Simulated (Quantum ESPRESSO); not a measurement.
# AlN (P6_3mc): modes at Γ and the response to a field, part 3 of 3

Which modes does AlN (P6_3mc) have at the zone centre?

Quantum ESPRESSO 7.5; DFT LDA, scalar-relativistic, plane waves, PseudoDojo norm-conserving pseudopotentials.

So far. Step 5 (Zone-centre response): The acoustic modes at Γ come out as far as 0.9 cm⁻¹ from zero, where they should vanish, a small numerical error; the Born charges miss their sum rule by 0.0026 e, which is good. Step 6 (Modes with the sum rule): The rule moves no optical mode by more than 0.1 cm⁻¹. The relaxed cell has a = 3.082, c = 4.933 Å (conventional setting).

The database entry behind the starting cell differs from later determinations by our own check (inner coordinate u about 0.002 short), so it need not match the best structure at ambient conditions.

### Step 7. The LO-TO splitting (1 0 0)

A longitudinal polar mode sets up a macroscopic field that stiffens it; the term hangs on the direction from which q goes to zero.

The input, dynmat.in:

```
 &input
    fildyn='g.dyn',
    asr='crystal',
    fileig='dynmat.eig',
    q(1)=1.0,
    q(2)=0.0,
    q(3)=0.0,
 /
```

On the command line:

```console
$ dynmat.x -in dynmat.in > dynmat.out
```

The program printed:

```text
[banner, memory and clock lines left out]
Program DYNMAT v.7.5

     Reading Dynamical Matrix from file g.dyn
     ...Force constants read
     ...epsilon and Z* read
     Acoustic Sum Rule: || Z*(ASR) - Z*(orig)|| =    1.318078E-03
     Acoustic Sum Rule: ||dyn(ASR) - dyn(orig)||=    4.028632E-06

     Polarizability (A^3 units)
     multiply by 0.467386 for Clausius-Mossotti correction
        10.809068   -0.000000    0.000000
         0.000000   10.809068   -0.000000
         0.000000    0.000000   11.503492

     IR activities are in (D/A)^2/amu units

# mode   [cm-1]    [THz]      IR
    1      0.00    0.0000    0.0000
    2      0.00    0.0000    0.0000
    3      0.00    0.0000    0.0000
    4    241.58    7.2424    0.0000
    5    241.58    7.2424    0.0000
    6    554.86   16.6344    0.0000
    7    625.38   18.7485   35.6677
    8    672.86   20.1719    0.0000
    9    672.86   20.1719    0.0000
   10    683.54   20.4919   31.4871
   11    735.89   22.0616    0.0000
   12    920.81   27.6052   31.4871

[end of the log left out, with the tail of the file of modes that dynmat.x writes under the same name]
```

Run time: 0.45 s. Hardware: 1 thread of Arm Neoverse V1, shared host.

Numbers from this step:

- highest mode moved by the LO-TO term: 920.8 cm⁻¹

Zone-centre frequencies as printed; negative means imaginary. Modes:

| mode | frequency (cm⁻¹) |
| --- | --- |
| 1 | 0 |
| 2 | 0 |
| 3 | 0 |
| 4 | 241.6 |
| 5 | 241.6 |
| 6 | 554.9 |
| 7 | 625.4 |
| 8 | 672.9 |
| 9 | 672.9 |
| 10 | 683.5 |
| 11 | 735.9 |
| 12 | 920.8 |

The field moves one mode, from 684 to 921 cm⁻¹; the others stay.

### Step 8. Modes along a direction of q (0 0 1)

The input, dynmat.in:

```
 &input
    fildyn='g.dyn',
    asr='crystal',
    fileig='dynmat.eig',
    q(1)=0.0,
    q(2)=0.0,
    q(3)=1.0,
 /
```

On the command line:

```console
$ dynmat.x -in dynmat.in > dynmat.out
```

The program printed:

```text
[banner, memory and clock lines left out]
Program DYNMAT v.7.5

     Reading Dynamical Matrix from file g.dyn
     ...Force constants read
     ...epsilon and Z* read
     Acoustic Sum Rule: || Z*(ASR) - Z*(orig)|| =    1.318078E-03
     Acoustic Sum Rule: ||dyn(ASR) - dyn(orig)||=    4.028632E-06

     Polarizability (A^3 units)
     multiply by 0.467386 for Clausius-Mossotti correction
        10.809068   -0.000000    0.000000
         0.000000   10.809068   -0.000000
         0.000000    0.000000   11.503492

     IR activities are in (D/A)^2/amu units

# mode   [cm-1]    [THz]      IR
    1     -0.00   -0.0000    0.0000
    2      0.00    0.0000    0.0000
    3      0.00    0.0000    0.0000
    4    241.58    7.2424    0.0000
    5    241.58    7.2424    0.0000
    6    554.86   16.6344    0.0000
    7    672.86   20.1719    0.0000
    8    672.86   20.1719    0.0000
    9    683.54   20.4919   31.4871
   10    683.54   20.4919   31.4871
   11    735.89   22.0616    0.0000
   12    895.54   26.8476   35.6677

[end of the log left out, with the tail of the file of modes that dynmat.x writes under the same name]
```

It took 0.45 s on 1 thread.

This step gave:

- highest mode moved by the LO-TO term: 895.5 cm⁻¹

Zone-centre frequencies as printed; negative means imaginary. Modes:

| mode | frequency (cm⁻¹) |
| --- | --- |
| 1 | 0 |
| 2 | 0 |
| 3 | 0 |
| 4 | 241.6 |
| 5 | 241.6 |
| 6 | 554.9 |
| 7 | 672.9 |
| 8 | 672.9 |
| 9 | 683.5 |
| 10 | 683.5 |
| 11 | 735.9 |
| 12 | 895.5 |

The field moves one mode, from 625 to 896 cm⁻¹; the others stay.

### Step 9. The LO-TO splitting (1 1 1)

The input, dynmat.in:

```
 &input
    fildyn='g.dyn',
    asr='crystal',
    fileig='dynmat.eig',
    q(1)=1.0,
    q(2)=1.0,
    q(3)=1.0,
 /
```

On the command line:

```console
$ dynmat.x -in dynmat.in > dynmat.out
```

The program printed:

```text
[banners, grids, parts of the stress and lines that vanish by symmetry left out]
[banner, memory and clock lines left out]
Program DYNMAT v.7.5

     Reading Dynamical Matrix from file g.dyn
     ...Force constants read
     ...epsilon and Z* read
     Acoustic Sum Rule: || Z*(ASR) - Z*(orig)|| =    1.318078E-03
     Acoustic Sum Rule: ||dyn(ASR) - dyn(orig)||=    4.028632E-06

     Polarizability (A^3 units)
     multiply by 0.467386 for Clausius-Mossotti correction
        10.809068   -0.000000    0.000000
         0.000000   10.809068   -0.000000
         0.000000    0.000000   11.503492

     IR activities are in (D/A)^2/amu units

# mode   [cm-1]    [THz]      IR
    1     -0.00   -0.0000    0.0000
    2      0.00    0.0000    0.0000
[...]
11    735.89   22.0616    0.0000
   12    913.23   27.3780   32.6566

[end of the log left out, with the tail of the file of modes that dynmat.x writes under the same name]
```

Wall time 0.45 s (1 thread).

Numbers from this step:

- highest mode moved by the LO-TO term: 913.2 cm⁻¹

Zone-centre frequencies as printed; negative means imaginary. Modes:

| mode | frequency (cm⁻¹) |
| --- | --- |
| 1 | 0 |
| 2 | 0 |
| 3 | 0 |
| 4 | 241.6 |
| 5 | 241.6 |
| 6 | 554.9 |
| 7 | 644.5 |
| 8 | 672.9 |
| 9 | 672.9 |
| 10 | 683.5 |
| 11 | 735.9 |
| 12 | 913.2 |

The field moves 2 modes; the highest of them now lies at 913 cm⁻¹, where the highest that moved away lay at 684.

### Step 10. Summary of results

```json
{
 "space group after relaxation": "P6_3mc",
 "volume per atom": "10.1 Å³",
 "gap on the k-mesh": "4.49 eV",
 "highest optical zone-centre mode (no LO-TO term)": "735.9 cm⁻¹",
 "lowest optical zone-centre mode": "241.6 cm⁻¹",
 "highest mode moved by the LO-TO term": "920.8 cm⁻¹",
 "mean high-frequency dielectric constant": "4.42",
 "largest Born charge in size (third of the trace)": "2.56 e",
 "mean static dielectric constant": "8.38",
 "imaginary optical modes at the zone centre (no q mesh in this session)": "none"
}
```

In words: At the LDA level the optical modes of AlN (P6_3mc) at the zone centre (no LO-TO term) run from 242 to 736 cm⁻¹. Along the directions run, the highest mode that the macroscopic field moves lies at 921 cm⁻¹. Lattice motion raises the mean dielectric constant from 4.419 to 8.377. The Born charge of N is -2.562 e against a formal charge of -3, somewhat under it. Of the 9 optical modes, 4 are Raman active alone, 2 are silent and 3 are both infrared and Raman active. Left out of this account: PBE with PseudoDojo NC, since it is gradient-corrected and no frozen-mode check or second program bears its response out. What is said of the levels holds for those shown. These are harmonic frequencies at zero temperature: anharmonic shifts and linewidths and thermal expansion are left out.

Comparison with the measured values:

| quantity | measured | LDA PseudoDojo norm-conserving, Quantum ESPRESSO |
| --- | --- | --- |
| lattice constant a (Å) | 3.111 | 3.082 (-0.9 %) |
| Raman mode, E2(low) (cm⁻¹) | 247.6 | 242 (-2.4 %) |
| Raman mode, A1(TO) (cm⁻¹) | 610.4 | 625 (+2.5 %) |
| Raman mode, E2(high) (cm⁻¹) | 656.1 | 673 (+2.6 %) |
| Raman mode, E1(TO) (cm⁻¹) | 669.1 | 684 (+2.2 %) |

Measured values from arxiv:1112.6088 (2011) and pmc:10004678 (2023).

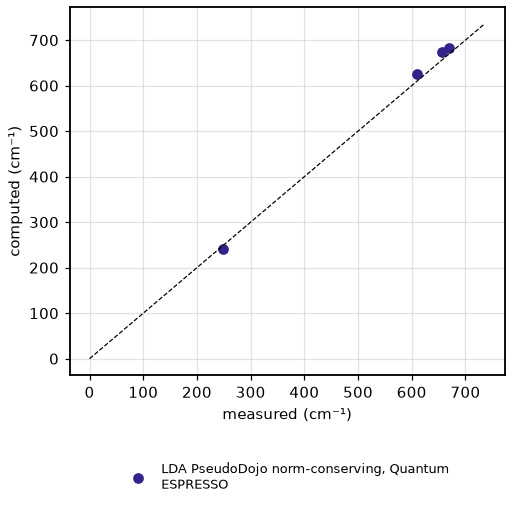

Computed against measured frequencies; the dashed line marks agreement.

Verdict: Measured modes were matched to the nearest mode of that symmetry; at LDA PseudoDojo norm-conserving, Quantum ESPRESSO, 4 of them have a partner, and the computed frequencies miss them by 2.4 % on average (mean signed +1.2 %), which is good agreement. The lattice constant a is off by -0.9 %: fair agreement. The grades are ours: good and fair within 0.7 and 1.5 % for the lattice constant a and 3 and 7 % for the Raman mode. Zero-point motion and thermal expansion (measured at up to 300 K) are not in the computed lattice constants and Raman mode.

[Host names and launcher messages were left out of these logs when they were recorded.]

[Logs are printed without paths, hosts, clocks, repeated set-up lines and the standing remarks that a program may print on its own settings, such as how far it seeks lower states.]

[Hosts, paths, dates, database ids (printed as entryN), source tags and the programs' standing remarks are cut or masked in the printed files.]
